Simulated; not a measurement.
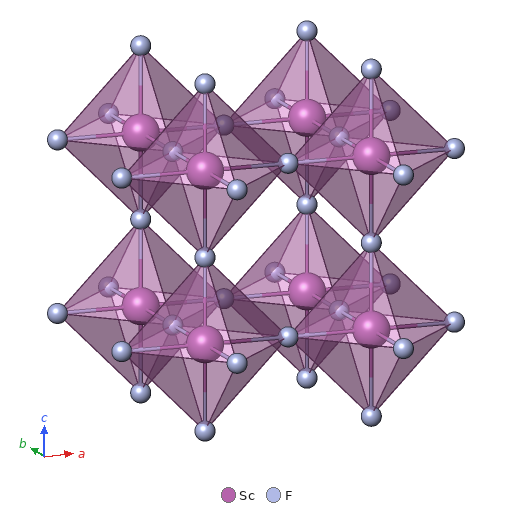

System: ScF₃, space group Pm-3m (No. 221). The picture shows the conventional cell.

The given structure:
```
Sc F
1.0
     4.01245    0.00000    0.00000
     0.00000    4.01245    0.00000
     0.00000    0.00000    4.01245
Sc F
1 3
Direct
  0.00000 0.00000 0.00000
  0.00000 0.00000 0.50000
  0.00000 0.50000 0.00000
  0.50000 0.00000 0.00000
```

Computed with an electronic-structure code: all-electron LAPW DFT, no spin polarisation; energies at scaled volumes of the given cell, shape and fractions fixed, counted from the fit's minimum, third-order Birch-Murnaghan fit. Level: PBE.

```csv
setting,value
k mesh,7×7×7
occupations,Fermi–Dirac
smearing width,0.05 eV
potentials,"all electron LAPW, scalar relativistic"
program settings,basis error eV/atom 0.001
```

What does the calculation give for the energy and pressure against volume? The volume takes the values 15.18, 15.50, 15.83, 16.15, 16.47, 16.80, 17.12 Å³/atom.

A third-order Birch–Murnaghan fit gives V0 = 16.77 Å³/atom, B0 = 89.4 GPa and B′ = 4.4. The energy is 50.42 meV/atom at volume 15.18 Å³/atom and 1.92 meV/atom at 17.12 Å³/atom; the lowest computed point is at volume 16.80 Å³/atom (0.00 meV/atom), in a single well. The pressure falls from 11.10 GPa at volume 15.18 Å³/atom to −1.75 GPa at 17.12 Å³/atom, and changes sign near 16.77 Å³/atom.

| volume (Å³/atom) | energy (meV/atom) | pressure (GPa) |
| --- | --- | --- |
| 15.18 | 50.42 | 11.10 |
| 15.50 | 30.85 | 8.36 |
| 15.83 | 16.52 | 5.90 |
| 16.15 | 6.91 | 3.68 |
| 16.47 | 1.55 | 1.68 |
| 16.80 | 0.00 | −0.12 |
| 17.12 | 1.92 | −1.75 |

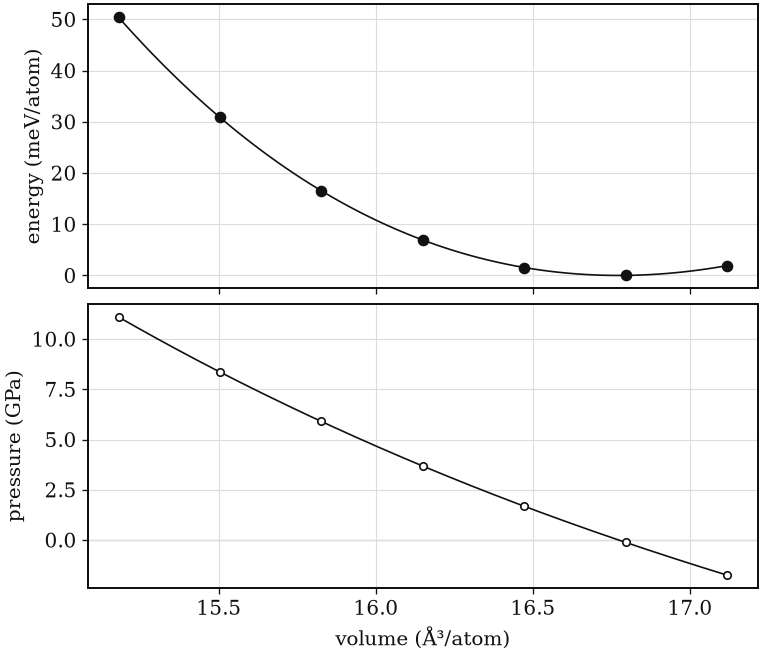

Cost: the PBE equation of state behind this (4 atoms in its input) took 99 s of wall time on 2 threads of Intel Xeon at 2.5 GHz (Skylake/Cascade Lake). The host was shared, and the program was a development build.
